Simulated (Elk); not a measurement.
## Optical spectrum of C, level by level

Settings are changed, step by step, from a base run on C.

Calculated with Elk 11.2.3 (patched build); DFT, PBE, all-electron APW+lo, Dirac cores, scalar-relativistic bands, independent-particle optical response without local fields.

**1. The structure**

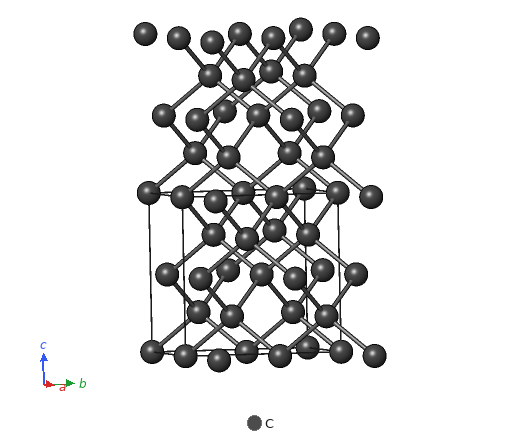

Start, viewed slightly off an axis; carbon dark grey. 2×1×2 cells are drawn. This picture shows the conventional cell, with its axes. Bonds to atoms that aren't drawn are left out. Some periodic images of atoms are drawn too.

**2. Ground state**

First the ground state: is it a metal or has it a gap?

This step: DFT, PBE, all-electron APW+lo, Dirac cores, scalar-relativistic bands, ground state (Elk 11.2.3 (patched build)).

elk.in reads:

```
tasks
  0
  120

xctype
  20

nempty
  14

lorbcnd
  .true.

rgkmax
  7.0

swidth
  0.0018375

maxscl
  100

epsengy
  1e-05

sppath
  './'

avec
  0.000000000000 3.370080878874 3.370080878874
  3.370080878874 0.000000000000 3.370080878874
  3.370080878874 3.370080878874 0.000000000000

atoms
  1
  'C.in'
  2
  0.750000000000 0.750000000000 0.750000000000   0.000 0.000 0.000
  0.500000000000 0.500000000000 0.500000000000   0.000 0.000 0.000

ngridk
  17 17 17
```

Command:

```sh
> OMP_NUM_THREADS=4 elk
```

Numbers of over 12 decimals in the logs are rounded to 6 here.

What it wrote:

```text
┌─────────────────────────┐
│ Elk code version 11.2.3 │
└─────────────────────────┘

All units are atomic (Hartree, Bohr, etc.)

┌─────────────────────────────────────────────────┐
│ Ground-state run starting from atomic densities │
└─────────────────────────────────────────────────┘

Lattice vectors :
   0.000000000       3.370080879       3.370080879
   3.370080879       0.000000000       3.370080879
   3.370080879       3.370080879       0.000000000

Reciprocal lattice vectors :
 -0.9322009668      0.9322009668      0.9322009668
[...]
at k-point 1

Charges :
 core                        :    4.000000000
 valence                     :    8.000000000
 interstitial                :    3.210707029
 muffin-tins (core leakage)
  species : 1 (C)
   atom 1                    :    4.394646486     (  0.8936426607E-04)
   atom 2                    :    4.394646486     (  0.8936426607E-04)
 total in muffin-tins        :    8.789292971
 total calculated charge     :    11.99989692
 total charge                :    12.00000000
 error                       :   0.1030828588E-03

┌──────────────────────────────┐
│ Self-consistent loop stopped │
└──────────────────────────────┘

Wrote STATE.OUT
[key lines of the parts left out:]
total energy                :     -76.197691179908
```

Wall time 12 s (4 threads of Arm Neoverse V2, shared host); peak memory 0.1 GiB.

Numbers from this step:

```
total energy           : -76.20 Ha
Fermi energy           : 12.57 eV
DOS at the Fermi level : 2.00e-9 states/eV/cell
gap on the k-mesh      : 4.149 eV
direct gap on the mesh : 5.601 eV
```

There is a gap, 4.15 eV on this mesh (points off the mesh can give less), so no carriers' term is needed.

**3. Independent particles**

With the density converged, the vertical transitions are summed over the zone.

This step: DFT, PBE, all-electron APW+lo, Dirac cores, scalar-relativistic bands, independent-particle optical response without local fields (Elk 11.2.3 (patched build)).

elk.in: that of step 2 with these lines changed.

```diff
@@ -1,4 +1,6 @@
 tasks
-  0
-  120
+  121
+
+optcomp
+  1 1
 
@@ -17,9 +19,7 @@
 swidth
-  0.0018375
+  0.0073499
 
-maxscl
-  100
-
-epsengy
-  1e-05
+wplot
+  400 100 0
+  0.0 0.80849
```

Command:

```sh
> OMP_NUM_THREADS=4 elk
```

What it wrote:

```text
┌─────────────────────────────────┐
│ Elk code version 11.2.3 started │
└─────────────────────────────────┘

Info(readinput): the functional depends on the density's gradient
 muffin-tin radial points multiplied by    2.00000
 (not where nrmtscf is given)

┌────────────────────┐
│ Current task : 121 │
└────────────────────┘
Info(checkmt): changed muffin-tin radius of species 1 (C) from   1.8000 to   1.4343

Info(findsymcrys): atomic basis shift (lattice) :
  0.3750000000      0.3750000000      0.3750000000
See GEOMETRY.OUT for new atomic positions

Info(dielectric):
 dielectric tensor written to EPSILON_ij.OUT
 optical conductivity written to SIGMA_ij.OUT
 for components
  i = 1, j = 1

┌──────────────────┐
│ Elk code stopped │
└──────────────────┘
```

The job ended after 3.7 s (4 threads; peak memory 0.04 GiB; 15 s of CPU time).

This step gave:

* electronic dielectric constant ε∞, mean over x, y and z (by symmetry where fewer were run): 5.872
* main peak of Im epsilon, first axis: 11.08 eV

The Im ε, E ∥ x has structure finer than the step of the table below, so its rows give means over 2 eV, whole bins alone (the curve runs from 0 to 21.9 eV). Peaks (eV: height): 11.1: 20.5, 11.7: 19.5.

Values under the direct gap are tails of Lorentzian lines. Table of Im ε, E ∥ x by photon energy; means over each step:

```
photon energy (eV)  Im ε, E ∥ x
                 2       0.0407
                 4        0.132
                 6         1.65
                 8         4.01
                10         9.01
                12         12.8
                14         6.00
                16         3.46
                18         1.78
                20         1.10
```

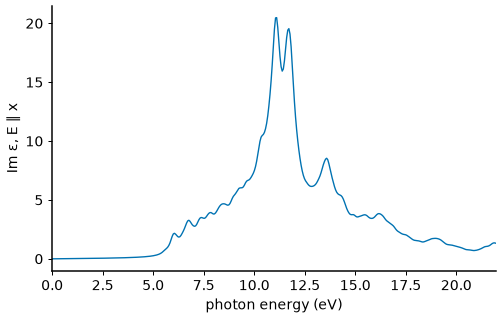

Im ε, E ∥ x against photon energy.

**4. RPA with local fields**

Local fields let the induced charge screen the field inside the cell, which as a rule lowers ε, most along directions where the density is uneven.

This step: DFT, PBE, all-electron APW+lo, Dirac cores, scalar-relativistic bands, RPA, optical limit (Elk 11.2.3 (patched build)).

elk.in: that of step 3 with these lines changed.

```diff
@@ -1,3 +1,9 @@
 tasks
-  121
+  320
+
+fxctype
+  1
+
+gmaxrf
+  2.2
```

Command:

```sh
> OMP_NUM_THREADS=4 elk
```

What it wrote:

```text
┌─────────────────────────────────┐
│ Elk code version 11.2.3 started │
└─────────────────────────────────┘

Info(readinput): the functional depends on the density's gradient
 muffin-tin radial points multiplied by    2.00000
 (not where nrmtscf is given)

┌────────────────────┐
│ Current task : 320 │
└────────────────────┘
Info(checkmt): changed muffin-tin radius of species 1 (C) from   1.8000 to   1.4343

Info(findsymcrys): atomic basis shift (lattice) :
  0.3750000000      0.3750000000      0.3750000000
See GEOMETRY.OUT for new atomic positions

Warning(linengy): could not find 1 linearisation energies in s.c. loop 1

Info(tddftlr):
 Dielectric tensor written to EPSILON_TDDFT_ij.OUT
 Inverse written to EPSINV_TDDFT_ij.OUT
 Macroscopic part written to EPSM_TDDFT_ij.OUT
 for components
  i = 1, j = 1

 Faraday angle parameters Δδ and Δβ written to FARADAY.OUT
 MOKE Kerr angle written to KERR_TDDFT.OUT
 Magnetic linear dichroism (MLD) spectrum written to MLD.OUT

 Note that the q-vector is zero and therefore the head of the
 tensor is a 3 × 3 matrix and the wings are 3 × ngrf matrices

┌──────────────────┐
│ Elk code stopped │
└──────────────────┘
```

Wall time 89 s (4 threads); peak memory 0.04 GiB.

Read-outs, printed or worked out from the files:

| Quantity | Value |
| --- | --- |
| electronic dielectric constant ε∞, mean over x, y and z (by symmetry where fewer were run) | 5.715 |
| main peak of Im epsilon, first axis | 11.09 eV |

The runs together. The Im ε by photon energy; read off at these points:

```
photon energy (eV)  base run  RPA with local fields
               0.0         0                      -
               1.0    0.0182                 0.0174
               2.0    0.0394                 0.0376
               3.0    0.0687                 0.0655
               4.0     0.119                  0.113
               5.0     0.262                  0.247
               6.0      2.12                   1.99
               7.0      2.80                   2.62
               8.0      3.81                   3.55
               9.0      5.38                   5.04
              10.0      7.47                   6.99
              11.0      19.5                   18.4
              11.7      19.5                   19.4
              12.0      13.1                   13.4
              13.0      6.27                   6.19
              13.6      8.51                   8.55
              14.0      5.99                   6.03
              15.0      3.65                   3.62
              16.0      3.63                   3.63
              17.0      2.53                   2.59
              18.0      1.55                   1.56
              19.0      1.73                   1.74
              20.0      1.08                   1.08
              21.0     0.732                  0.715
```

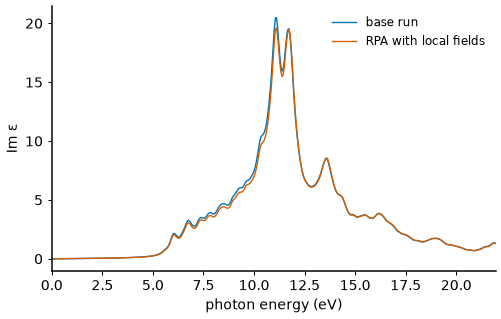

Im ε, plotted against photon energy.

ε∞ goes from 5.87 to 5.71 and the main peak stays at 11.1 eV, at 6.3 times the base run's time with the bands' step included (this step alone took 89 s, against 3.7 s).

**5. ALDA kernel**

ALDA on top of RPA lets exchange and correlation respond too.

This step: DFT, PBE, all-electron APW+lo, Dirac cores, scalar-relativistic bands, linear-response TDDFT with the ALDA kernel, optical limit (Elk 11.2.3 (patched build)).

elk.in: that of step 4 with these lines changed.

```diff
@@ -4,3 +4,3 @@
 fxctype
-  1
+  3
```

Command:

```sh
> OMP_NUM_THREADS=4 elk
```

What it wrote:

```text
┌─────────────────────────────────┐
│ Elk code version 11.2.3 started │
└─────────────────────────────────┘

Info(readinput): the functional depends on the density's gradient
 muffin-tin radial points multiplied by    2.00000
 (not where nrmtscf is given)

┌────────────────────┐
│ Current task : 320 │
└────────────────────┘
Info(checkmt): changed muffin-tin radius of species 1 (C) from   1.8000 to   1.4343

Info(findsymcrys): atomic basis shift (lattice) :
  0.3750000000      0.3750000000      0.3750000000
See GEOMETRY.OUT for new atomic positions

Warning(linengy): could not find 1 linearisation energies in s.c. loop 1

Info(tddftlr):
 Dielectric tensor written to EPSILON_TDDFT_ij.OUT
 Inverse written to EPSINV_TDDFT_ij.OUT
 Macroscopic part written to EPSM_TDDFT_ij.OUT
 for components
  i = 1, j = 1

 Faraday angle parameters Δδ and Δβ written to FARADAY.OUT
 MOKE Kerr angle written to KERR_TDDFT.OUT
 Magnetic linear dichroism (MLD) spectrum written to MLD.OUT

 Note that the q-vector is zero and therefore the head of the
 tensor is a 3 × 3 matrix and the wings are 3 × ngrf matrices

┌──────────────────┐
│ Elk code stopped │
└──────────────────┘
```

The job ended after 89 s (4 threads; peak memory 0.04 GiB; 5.5 min of CPU time).

This step gave:

- electronic dielectric constant ε∞, mean over x, y and z (by symmetry where fewer were run): 5.763

The Im ε has structure finer than the step of the table below, so its rows give means over 2 eV, whole bins alone (the curve runs from 0.0550 to 21.9 eV). Peaks (eV: height): RPA with local fields 11.1: 19.6, 11.7: 19.5, 13.6: 8.57; ALDA kernel 11.1: 19.9, 11.7: 19.5, 13.6: 8.57.

The runs together. The Im ε by photon energy; means over each step:

```
photon energy (eV)  RPA with local fields  ALDA kernel
                 2                 0.0389       0.0395
                 4                  0.126        0.128
                 6                   1.55         1.58
                 8                   3.76         3.84
                10                   8.45         8.62
                12                   12.6         12.7
                14                   5.99         6.00
                16                   3.47         3.47
                18                   1.80         1.79
                20                   1.10         1.10
```

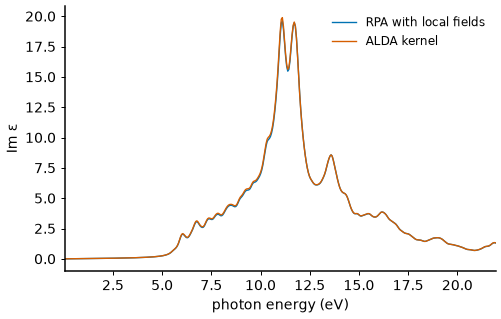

Im ε against photon energy.

Against “RPA with local fields”: ε∞ goes from 5.71 to 5.76 and the main peak stays at 11.1 eV, at about the same cost with the bands' step included (this step alone took 89 s, against 89 s).

**6. Runs side by side**

Times include the step that made the bands; memory is that of the last step alone.

Times are for 4 threads of Arm Neoverse V2, shared host. The runs compared:

```
no.                    run  electronic dielectric constant ε∞, mean over x, y and z (by symmetry where fewer were run)  main peak of Im epsilon, first axis (eV)     time  memory (GiB)
  1  independent particles                                                                                       5.872                                     11.08     16 s          0.04
  2  RPA with local fields                                                                                       5.715                                     11.09  1.7 min          0.04
  3            ALDA kernel                                                                                       5.763                                     11.09  1.7 min          0.04
```

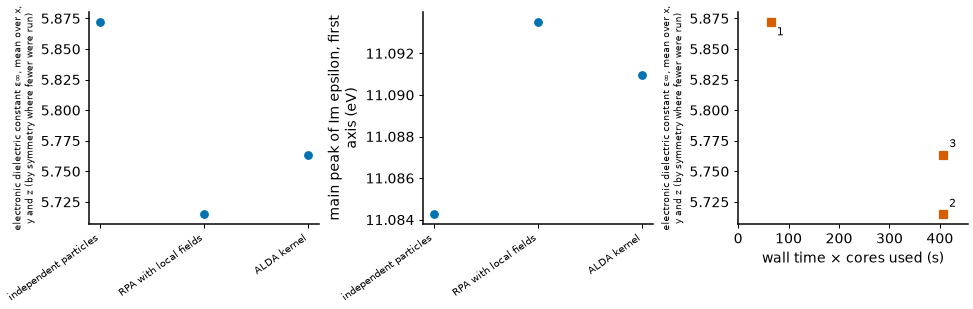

The series as plots; the last panel sets the first result against cost, with the runs numbered as in the table.

**7. Summary of results**

| Property | Result |
| --- | --- |
| electronic dielectric constant ε∞, mean over x, y and z (by symmetry where fewer were run) (independent particles) | 5.87 |
| main peak of Im epsilon, first axis | 11.1 eV |

ε∞ moves most in “RPA with local fields” (-3 %) and “ALDA kernel, local fields included” (-2 %). On the mesh the gap is 4.15 eV and the least direct gap 5.60 eV, so on this mesh the band edges lie at different points. Across the runs of step 6 the electronic dielectric constant ε∞, mean over x, y and z (by symmetry where fewer were run) runs from 5.71 (RPA with local fields) to 5.87 (independent particles), while the wall time spans a factor of 6.3. In the base spectrum excitons and phonon-assisted transitions are missing, and so are local fields; PBE gaps are as a rule too small, which pulls the onset down and ε∞ up. The sum runs over mesh points, so small or evenly spaced maxima can still be ripples of the mesh.

[Machine, clock and banner lines and Python warnings are left out of the logs.]

[Logs are printed without paths, hosts, clocks, repeated set-up lines and the standing remarks that a program may print on its own settings, such as how far it seeks lower states.]

[Hosts, paths, dates, database ids (printed as entryN), source tags and the programs' standing remarks are cut or masked in the printed files.]
